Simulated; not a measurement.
**C3H9BClNSi: one molecule under many settings**

How do the results and run time of C3H9BClNSi respond when the settings are drawn wide?

The runs use an electronic-structure code, Gaussian basis; the settings change from run to run.

1 further run of the same task is left out (it didn't finish). Runs told in other sessions of the task aren't counted.

## Step 1: The geometry

An earlier PBE0-D4 in a triple-zeta def2 set relaxation fixed the geometry.

SMILES `BN(CC=C)[SiH2]Cl`, 16 atoms, charge 0, spin multiplicity 1.

Atoms are counted from 1 here; the program's logs count them from 0.

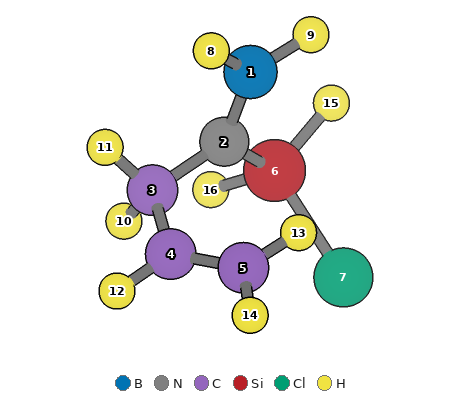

The geometry (boron blue, nitrogen grey, carbon purple, silicon red, chlorine teal, hydrogen yellow); atoms are numbered from 1 in the order of the file.

## Step 2: rPW86-PBE/def2-mTZVP

Set apart from the defaults: multiplicity 3.

Contents of in.yaml:

```yaml
crystal:
  periodic: [false, false, false]
  atoms:
    - {symbol: B, position_ang: [-1.385876, -0.487622, 1.186089]}
    - {symbol: N, position_ang: [-0.362489, -0.680694, 0.246608]}
    - {symbol: C, position_ang: [1.009259, -0.287076, 0.556711]}
    - {symbol: C, position_ang: [1.320004, 1.157539, 0.321971]}
    - {symbol: C, position_ang: [0.471240, 2.089244, -0.080107]}
    - {symbol: Si, position_ang: [-0.686850, -1.429421, -1.285449]}
    - {symbol: Cl, position_ang: [-0.601230, -0.096407, -2.846718]}
    - {symbol: H, position_ang: [-1.112203, -0.044435, 2.264335]}
    - {symbol: H, position_ang: [-2.507962, -0.783123, 0.894381]}
    - {symbol: H, position_ang: [1.709412, -0.898335, -0.027654]}
    - {symbol: H, position_ang: [1.213281, -0.524091, 1.606959]}
    - {symbol: H, position_ang: [2.354488, 1.426265, 0.524735]}
    - {symbol: H, position_ang: [-0.565507, 1.864150, -0.300751]}
    - {symbol: H, position_ang: [0.792388, 3.115173, -0.211783]}
    - {symbol: H, position_ang: [-2.040648, -2.011288, -1.254190]}
    - {symbol: H, position_ang: [0.369892, -2.432579, -1.550937]}
basis:
  gaussian: {orbitals: def2-mTZVP}
magnetization: {spin_polarized: true, initial_magnetization: 2}
hamiltonian: {xc: {name: rPW86-PBE}}
```

Launch:

```
> dft run in.yaml --threads 4 --pin off --events-out ev --progress --plain --max-ram 11315MiB
```

Log:

```text
Functional definition: rPW86-PBE
  name "rPW86-PBE"
  cite "Murray, Lee & Langreth, J. Chem. Theory Comput. 5, 2754 (2009) doi:10.1021/ct900365q"
  cite "Perdew, Burke & Ernzerhof, Phys. Rev. Lett. 77, 3865 (1996) doi:10.1103/PhysRevLett.77.3865"
  parent pbe
  exchange = rpw86_x
  correlation = pbe_c
1703 factors; their error is unknown
mean field evaluation 1: about -25820.2164 eV, gradient 7.5e1 eV
mean field evaluation 2: about -25370.7206 eV, gradient 2.3e2 eV
mean field evaluation 4: about -25832.9433 eV, gradient 5.4e1 eV
mean field evaluation 8: about -25854.2644 eV, gradient 2.0e0 eV
mean field evaluation 16: about -25854.2168 eV, gradient 4.9e-2 eV
mean field evaluation 32: about -25848.5282 eV, gradient 1.7e1 eV
mean field evaluation 64: about -25853.1008 eV, gradient 4.2e0 eV
mean field -25854.21678279 eV, -950.1249421500 hartree, gradient 1.2e-5 eV, S^2 2.006091; 6 other end points of the search recorded, 0 dependent functions left out
reference -25854.21692642 eV, -950.1249474284 hartree; 36, 34 occupied and 130, 132 virtual orbitals, 1703 factors
Total energy: -25854.21692642 eV, -950.1249474284 hartree
```

Run time: 28 s. Hardware: 4 threads of Arm Neoverse V1, shared host.

⟨S²⟩ 2.006.

## Step 3: PBEsol/def2-TZVPP

This run has density fitting with def2-universal-jkfit, D3(BJ) with three-body dispersion, relativity set to scalar.

in.yaml: that of step 2 with these lines changed.

```diff
@@ -20,4 +20,3 @@
 basis:
-  gaussian: {orbitals: def2-mTZVP}
-magnetization: {spin_polarized: true, initial_magnetization: 2}
-hamiltonian: {xc: {name: rPW86-PBE}}
+  gaussian: {orbitals: def2-TZVPP, fitting: {mean_field: def2-universal-jkfit}}
+hamiltonian: {xc: {name: PBEsol}, dispersion: d3bjatm, pseudopotentials: {relativity: scalar}}
```

Launched as before.

Log:

```text
Functional definition: PBEsol
  name "PBEsol"
  cite "Perdew et al., Phys. Rev. Lett. 100, 136406 (2008) doi:10.1103/PhysRevLett.100.136406"
  cite "Perdew, Burke & Ernzerhof, Phys. Rev. Lett. 77, 3865 (1996) doi:10.1103/PhysRevLett.77.3865"
  parent pbesol
  exchange = pbesol_x
  correlation = pbesol_c
795 factors; integrals over basis functions are off by at most 1.4e0 eV
mean field evaluation 1: about -25790.4007 eV, gradient 8.2e1 eV
mean field evaluation 2: about -25741.4633 eV, gradient 1.6e2 eV
mean field evaluation 4: about -25805.6604 eV, gradient 1.8e1 eV
mean field evaluation 8: about -25806.3572 eV, gradient 1.4e-1 eV
mean field evaluation 16: about -25806.3559 eV, gradient 2.9e-4 eV
mean field -25806.35589481 eV, -948.3660869578 hartree, gradient 1.1e-5 eV, S^2 0.000000; 0 other end points of the search recorded, 0 dependent functions left out
reference -25806.35594850 eV, -948.3660889309 hartree; 35, 35 occupied and 330, 330 virtual orbitals, 795 factors
Total energy: -25806.56058151 eV, -948.3736090554 hartree
Relativity: scalar
```

Wall time 4.6 s (4 threads of Arm Neoverse V1, shared host).

## Step 4: B97/pcseg-2

Options: charge +1, multiplicity 2, atoms shaken by 0.08 Å.

Contents of in.yaml:

```yaml
crystal:
  periodic: [false, false, false]
  atoms:
    - {symbol: B, position_ang: [-1.435780, -0.456272, 1.074720]}
    - {symbol: N, position_ang: [-0.295857, -0.733346, 0.304497]}
    - {symbol: C, position_ang: [1.089424, -0.359947, 0.602400]}
    - {symbol: C, position_ang: [1.496355, 1.162750, 0.310697]}
    - {symbol: C, position_ang: [0.472828, 2.058078, -0.152049]}
    - {symbol: Si, position_ang: [-0.541780, -1.486935, -1.196878]}
    - {symbol: Cl, position_ang: [-0.544041, -0.150416, -2.813343]}
    - {symbol: H, position_ang: [-1.082947, -0.048076, 2.310831]}
    - {symbol: H, position_ang: [-2.575621, -0.702672, 0.741853]}
    - {symbol: H, position_ang: [1.811575, -0.811219, -0.083332]}
    - {symbol: H, position_ang: [1.163438, -0.497884, 1.677625]}
    - {symbol: H, position_ang: [2.377787, 1.505189, 0.569566]}
    - {symbol: H, position_ang: [-0.630880, 1.915939, -0.336876]}
    - {symbol: H, position_ang: [0.760265, 3.133237, -0.198049]}
    - {symbol: H, position_ang: [-2.108585, -1.926479, -1.240778]}
    - {symbol: H, position_ang: [0.340954, -2.347934, -1.478574]}
basis:
  gaussian: {orbitals: pcseg-2}
total_charge: 1
magnetization: {spin_polarized: true, initial_magnetization: 1}
hamiltonian: {xc: {name: B97}}
```

Launched as before.

Log:

```text
Functional definition: B97
  name "B97"
  cite "Becke, J. Chem. Phys. 107, 8554 (1997) doi:10.1063/1.475007"
  parameter cx = 0.1943
  parameter cx0 = 0.8094
  parameter cx1 = 0.5073
  parameter cx2 = 0.7481
  parameter css0 = 0.1737
  parameter css1 = 2.3487
  parameter css2 = -2.4868
  parameter cos0 = 0.9454
  parameter cos1 = 0.7471
  parameter cos2 = -4.5961
  exchange = spin_sum(e_x_unif_s*poly(b97_u_x, cx0, cx1, cx2)) + cx*exact_x
  correlation = spin_sum(e_c_pw_same_spin*poly(b97_u_same, css0, css1, css2))
      + integral(e_c_pw_opposite_spin*poly(b97_u_opposite, cos0, cos1, cos2))
1834 factors; their error is unknown
mean field evaluation 1: about -25792.9897 eV, gradient 6.3e1 eV
mean field evaluation 2: about -25721.4364 eV, gradient 1.3e2 eV
mean field evaluation 4: about -25811.8453 eV, gradient 1.4e1 eV
mean field evaluation 8: about -25813.2201 eV, gradient 9.2e-1 eV
mean field evaluation 16: about -25813.2548 eV, gradient 6.7e-2 eV
mean field evaluation 32: about -25813.2549 eV, gradient 6.5e-5 eV
mean field evaluation 64: about -25813.0791 eV, gradient 1.2e0 eV
mean field -25813.25486703 eV, -948.6196195110 hartree, gradient 1.6e-5 eV, S^2 0.752976; 7 other end points of the search recorded, 0 dependent functions left out
reference -25813.25490698 eV, -948.6196209790 hartree; 35, 34 occupied and 309, 310 virtual orbitals, 1834 factors
Total energy: -25813.25490698 eV, -948.6196209790 hartree
```

Wall time 62 s (4 threads of Arm Neoverse V1, shared host); peak memory 2 GiB.

⟨S²⟩ 0.753.

## Step 5: B3LYP5/cc-pVDZ

Contents of in.yaml:

```yaml
crystal:
  periodic: [false, false, false]
  atoms:
    - {symbol: B, position_ang: [-1.385876, -0.487622, 1.186089]}
    - {symbol: N, position_ang: [-0.362489, -0.680694, 0.246608]}
    - {symbol: C, position_ang: [1.009259, -0.287076, 0.556711]}
    - {symbol: C, position_ang: [1.320004, 1.157539, 0.321971]}
    - {symbol: C, position_ang: [0.471240, 2.089244, -0.080107]}
    - {symbol: Si, position_ang: [-0.686850, -1.429421, -1.285449]}
    - {symbol: Cl, position_ang: [-0.601230, -0.096407, -2.846718]}
    - {symbol: H, position_ang: [-1.112203, -0.044435, 2.264335]}
    - {symbol: H, position_ang: [-2.507962, -0.783123, 0.894381]}
    - {symbol: H, position_ang: [1.709412, -0.898335, -0.027654]}
    - {symbol: H, position_ang: [1.213281, -0.524091, 1.606959]}
    - {symbol: H, position_ang: [2.354488, 1.426265, 0.524735]}
    - {symbol: H, position_ang: [-0.565507, 1.864150, -0.300751]}
    - {symbol: H, position_ang: [0.792388, 3.115173, -0.211783]}
    - {symbol: H, position_ang: [-2.040648, -2.011288, -1.254190]}
    - {symbol: H, position_ang: [0.369892, -2.432579, -1.550937]}
basis:
  gaussian: {orbitals: cc-pVDZ}
hamiltonian: {xc: {name: B3LYP5}}
output: {forces: true}
```

Launched as before.

Log:

```text
Functional definition: B3LYP5
  name "B3LYP5"
  cite "Stephens, Devlin, Chabalowski & Frisch, J. Phys. Chem. 98, 11623 (1994) doi:10.1021/j100096a001"
  cite "Becke, Phys. Rev. A 38, 3098 (1988) doi:10.1103/PhysRevA.38.3098"
  cite "Lee, Yang & Parr, Phys. Rev. B 37, 785 (1988) doi:10.1103/PhysRevB.37.785"
  cite "Vosko, Wilk & Nusair, Can. J. Phys. 58, 1200 (1980) doi:10.1139/p80-159"
  parameter a0 = 0.2
  parameter ax = 0.72
  parameter ac = 0.81
  exchange = (1 - a0 - ax)*slater_x + ax*b88_x + a0*exact_x
  correlation = (1 - ac)*vwn5_c + ac*lyp_c
1425 factors; integrals over basis functions are off by at most 9.9e-4 eV
mean field evaluation 1: about -25811.6214 eV, gradient 5.8e1 eV
mean field evaluation 2: about -25802.8592 eV, gradient 8.4e1 eV
mean field evaluation 4: about -25819.8878 eV, gradient 4.2e0 eV
mean field evaluation 8: about -25820.2090 eV, gradient 2.8e-1 eV
mean field evaluation 16: about -25820.2093 eV, gradient 7.6e-5 eV
mean field -25820.20925950 eV, -948.8751887201 hartree, gradient 1.4e-5 eV, S^2 0.000000; 0 other end points of the search recorded, 0 dependent functions left out
the calculation of the forces begins
reference -25820.20955808 eV, -948.8751996929 hartree; 35, 35 occupied and 116, 116 virtual orbitals, 1425 factors
Total energy: -25820.20955808 eV, -948.8751996929 hartree
Atom 0 at    -1.385876    -0.487622     1.186089 Å, force    -0.108971     0.000032     0.112373 eV/Å
Atom 1 at    -0.362489    -0.680694     0.246608 Å, force    -0.051961     0.178440     0.479381 eV/Å
Atom 2 at     1.009259    -0.287076     0.556711 Å, force     0.136165     0.002327     0.053608 eV/Å
Atom 3 at     1.320004     1.157539     0.321971 Å, force     0.234908    -0.187784     0.099856 eV/Å
Atom 4 at     0.471240     2.089244    -0.080107 Å, force    -0.234179     0.314513    -0.105626 eV/Å
Atom 5 at    -0.686850    -1.429421    -1.285449 Å, force    -0.197288    -0.807597    -0.154854 eV/Å
Atom 6 at    -0.601230    -0.096407    -2.846718 Å, force     0.021586     0.560428    -0.714208 eV/Å
Atom 7 at    -1.112203    -0.044435     2.264335 Å, force     0.032693     0.075037     0.195441 eV/Å
Atom 8 at    -2.507962    -0.783123     0.894381 Å, force    -0.205269    -0.042002    -0.020494 eV/Å
Atom 9 at     1.709412    -0.898335    -0.027654 Å, force     0.199447    -0.167135    -0.129865 eV/Å
Atom 10 at     1.213281    -0.524091     1.606959 Å, force     0.075480    -0.074245     0.282443 eV/Å
Atom 11 at     2.354488     1.426265     0.524735 Å, force     0.323731     0.074707     0.064043 eV/Å
Atom 12 at    -0.565507     1.864150    -0.300751 Å, force    -0.291650    -0.036138    -0.066673 eV/Å
Atom 13 at     0.792388     3.115173    -0.211783 Å, force     0.098038     0.331839    -0.043030 eV/Å
Atom 14 at    -2.040648    -2.011288    -1.254190 Å, force    -0.167132    -0.085628    -0.013425 eV/Å
Atom 15 at     0.369892    -2.432579    -1.550937 Å, force     0.134404    -0.136792    -0.038969 eV/Å
Dipole moment:     0.289816    -0.144964     0.147357 e Å
```

Wall time 3.4 s (4 threads of Arm Neoverse V1, shared host).

Largest force 0.908 eV/Å, dipole 1.71 D.

## Step 6: r2SCAN0/aug-cc-pVTZ

Options: relativity set to none, the search for lower states set to light.

in.yaml: that of step 5 with these lines changed.

```diff
@@ -20,4 +20,5 @@
 basis:
-  gaussian: {orbitals: cc-pVDZ}
-hamiltonian: {xc: {name: B3LYP5}}
+  gaussian: {orbitals: aug-cc-pVTZ}
+hamiltonian: {xc: {name: r2SCAN0}, pseudopotentials: {relativity: none}}
+scf: {lower_state_search: light}
 output: {forces: true}
```

The command is unchanged.

Log:

```text
Functional definition: r2SCAN0
  name "r2SCAN0"
  cite "Bursch, Neugebauer, Ehlert & Grimme, J. Chem. Phys. 156, 134105 (2022) doi:10.1063/5.0086040"
  cite "Furness, Kaplan, Ning, Perdew & Sun, J. Phys. Chem. Lett. 11, 8208 (2020) doi:10.1021/acs.jpclett.0c02405"
  cite "Furness, Kaplan, Ning, Perdew & Sun, J. Phys. Chem. Lett. 11, 9248 (2020) doi:10.1021/acs.jpclett.0c03077"
  parent r2scan
  parameter a = 0.25
  parameter k0 = 0.174
  parameter k1 = 0.065
  parameter a1 = 4.9479
  exchange = (1 - a)*r2scan_x(k0 = k0, k1 = k1, a1 = a1) + a*exact_x
  correlation = r2scan_c
2337 factors; their error is unknown
mean field evaluation 1: about -25812.7887 eV, gradient 6.9e1 eV
mean field evaluation 2: about -25802.9772 eV, gradient 9.3e1 eV
mean field evaluation 4: about -25823.4822 eV, gradient 5.2e0 eV
mean field evaluation 8: about -25823.5476 eV, gradient 2.1e-1 eV
mean field evaluation 16: about -25823.5787 eV, gradient 3.1e-4 eV
mean field -25823.57871683 eV, -948.9990139933 hartree, gradient 5.1e-5 eV, S^2 0.000000; 0 other end points of the search recorded, 0 dependent functions left out
the calculation of the forces begins
reference -25823.57873897 eV, -948.9990148068 hartree; 35, 35 occupied and 502, 502 virtual orbitals, 2337 factors
Total energy: -25823.57873897 eV, -948.9990148068 hartree
Atom 0 at    -1.385876    -0.487622     1.186089 Å, force    -0.016130     0.015254     0.044614 eV/Å
Atom 1 at    -0.362489    -0.680694     0.246608 Å, force    -0.046459    -0.005637    -0.006853 eV/Å
Atom 2 at     1.009259    -0.287076     0.556711 Å, force     0.114868    -0.063164     0.063597 eV/Å
Atom 3 at     1.320004     1.157539     0.321971 Å, force    -0.017858     0.149197    -0.024898 eV/Å
Atom 4 at     0.471240     2.089244    -0.080107 Å, force     0.038688    -0.033686     0.021445 eV/Å
Atom 5 at    -0.686850    -1.429421    -1.285449 Å, force    -0.006508    -0.126558     0.120253 eV/Å
Atom 6 at    -0.601230    -0.096407    -2.846718 Å, force     0.001205     0.051364    -0.070401 eV/Å
Atom 7 at    -1.112203    -0.044435     2.264335 Å, force    -0.027698    -0.046024    -0.118726 eV/Å
Atom 8 at    -2.507962    -0.783123     0.894381 Å, force     0.125242     0.036012     0.033694 eV/Å
Atom 9 at     1.709412    -0.898335    -0.027654 Å, force    -0.112680     0.099713     0.089210 eV/Å
Atom 10 at     1.213281    -0.524091     1.606959 Å, force    -0.033051     0.042083    -0.172047 eV/Å
Atom 11 at     2.354488     1.426265     0.524735 Å, force    -0.173850    -0.042963    -0.034508 eV/Å
Atom 12 at    -0.565507     1.864150    -0.300751 Å, force     0.181635     0.026672     0.039098 eV/Å
Atom 13 at     0.792388     3.115173    -0.211783 Å, force    -0.046480    -0.184859     0.026646 eV/Å
Atom 14 at    -2.040648    -2.011288    -1.254190 Å, force     0.079557     0.030685    -0.016598 eV/Å
Atom 15 at     0.369892    -2.432579    -1.550937 Å, force    -0.060479     0.051911     0.005474 eV/Å
Dipole moment:     0.279881    -0.139936     0.164977 e Å
```

Wall time 46 s (4 threads of Arm Neoverse V1, shared host); peak memory 4.3 GiB.

Largest force 0.192 eV/Å, dipole 1.70 D.

## Step 7: revPBE/aug-cc-pVTZ

Options: atoms shaken by 0.03 Å, a point charge of 0.50 e beside it, D3(BJ) with three-body dispersion.

Contents of in.yaml:

```yaml
crystal:
  periodic: [false, false, false]
  atoms:
    - {symbol: B, position_ang: [-1.348099, -0.512114, 1.166480]}
    - {symbol: N, position_ang: [-0.364397, -0.715915, 0.301409]}
    - {symbol: C, position_ang: [1.013902, -0.327409, 0.571746]}
    - {symbol: C, position_ang: [1.313550, 1.136763, 0.353119]}
    - {symbol: C, position_ang: [0.500698, 2.063357, -0.092416]}
    - {symbol: Si, position_ang: [-0.697892, -1.432903, -1.251189]}
    - {symbol: Cl, position_ang: [-0.591806, -0.128803, -2.816676]}
    - {symbol: H, position_ang: [-1.105594, -0.052374, 2.230435]}
    - {symbol: H, position_ang: [-2.509891, -0.772394, 0.970542]}
    - {symbol: H, position_ang: [1.661309, -0.898316, -0.011412]}
    - {symbol: H, position_ang: [1.232379, -0.519596, 1.611428]}
    - {symbol: H, position_ang: [2.366066, 1.403562, 0.481431]}
    - {symbol: H, position_ang: [-0.576180, 1.937676, -0.321943]}
    - {symbol: H, position_ang: [0.752669, 3.089523, -0.160240]}
    - {symbol: H, position_ang: [-2.026042, -2.008920, -1.254412]}
    - {symbol: H, position_ang: [0.395345, -2.415533, -1.546928]}
basis:
  gaussian: {orbitals: aug-cc-pVTZ, point_charges: [{charge: 0.50, position_ang: [5.224, 0.591, -0.483]}]}
hamiltonian: {xc: {name: revPBE}, dispersion: d3bjatm}
output: {forces: true}
```

Launched as before.

Log:

```text
Functional definition: revPBE
  name "revPBE"
  cite "Zhang & Yang, Phys. Rev. Lett. 80, 890 (1998) doi:10.1103/PhysRevLett.80.890"
  cite "Perdew, Burke & Ernzerhof, Phys. Rev. Lett. 77, 3865 (1996) doi:10.1103/PhysRevLett.77.3865"
  parameter kappa = 1.245
  parameter beta = 0.06672455060314922
  exchange = pbe_x(kappa = kappa, mu = beta*pi^2/3)
  correlation = pbe_c(beta = beta)
2285 factors; their error is unknown
mean field evaluation 1: about -25804.0253 eV, gradient 8.9e1 eV
mean field evaluation 2: about -25702.2645 eV, gradient 1.9e2 eV
mean field evaluation 4: about -25821.6497 eV, gradient 2.2e1 eV
mean field evaluation 8: about -25822.7184 eV, gradient 2.5e-1 eV
mean field evaluation 16: about -25822.6523 eV, gradient 8.6e-3 eV
mean field -25822.65225476 eV, -948.9649671401 hartree, gradient 2.3e-5 eV, S^2 0.000000; 0 other end points of the search recorded, 0 dependent functions left out
the calculation of the forces begins
reference -25822.65236041 eV, -948.9649710226 hartree; 35, 35 occupied and 502, 502 virtual orbitals, 2285 factors
Total energy: -25823.78403914 eV, -949.0065594488 hartree
Atom 0 at    -1.348099    -0.512114     1.166480 Å, force    -3.255299     0.647202     2.882840 eV/Å
Atom 1 at    -0.364397    -0.715915     0.301409 Å, force     2.421528    -0.514151    -2.594034 eV/Å
Atom 2 at     1.013902    -0.327409     0.571746 Å, force    -1.022402     1.663049     0.896206 eV/Å
Atom 3 at     1.313550     1.136763     0.353119 Å, force     0.775824    -0.908326    -0.337153 eV/Å
Atom 4 at     0.500698     2.063357    -0.092416 Å, force    -2.199748     0.459176    -0.201272 eV/Å
Atom 5 at    -0.697892    -1.432903    -1.251189 Å, force     0.543664    -0.722141    -0.274200 eV/Å
Atom 6 at    -0.591806    -0.128803    -2.816676 Å, force     0.041518     0.661561    -0.569278 eV/Å
Atom 7 at    -1.105594    -0.052374     2.230435 Å, force     0.227450     0.221195     0.497539 eV/Å
Atom 8 at    -2.509891    -0.772394     0.970542 Å, force     0.151795    -0.109383    -0.365133 eV/Å
Atom 9 at     1.661309    -0.898316    -0.011412 Å, force     1.425320    -1.291026    -1.175095 eV/Å
Atom 10 at     1.232379    -0.519596     1.611428 Å, force     0.153934    -0.368309     0.713999 eV/Å
Atom 11 at     2.366066     1.403562     0.481431 Å, force     0.130555     0.024342     0.344766 eV/Å
Atom 12 at    -0.576180     1.937676    -0.321943 Å, force     0.517550    -0.486027     0.192316 eV/Å
Atom 13 at     0.752669     3.089523    -0.160240 Å, force     0.785050     1.057112    -0.197238 eV/Å
Atom 14 at    -2.026042    -2.008920    -1.254412 Å, force    -0.638910    -0.302859     0.088129 eV/Å
Atom 15 at     0.395345    -2.415533    -1.546928 Å, force    -0.058822    -0.043646     0.115378 eV/Å
Dipole moment:     0.074290    -0.123155     0.081900 e Å
```

Wall time 16 s (4 threads of Arm Neoverse V1, shared host); peak memory 1.6 GiB.

Largest force 4.396 eV/Å, dipole 0.79 D.

[end of part 1 of 2]
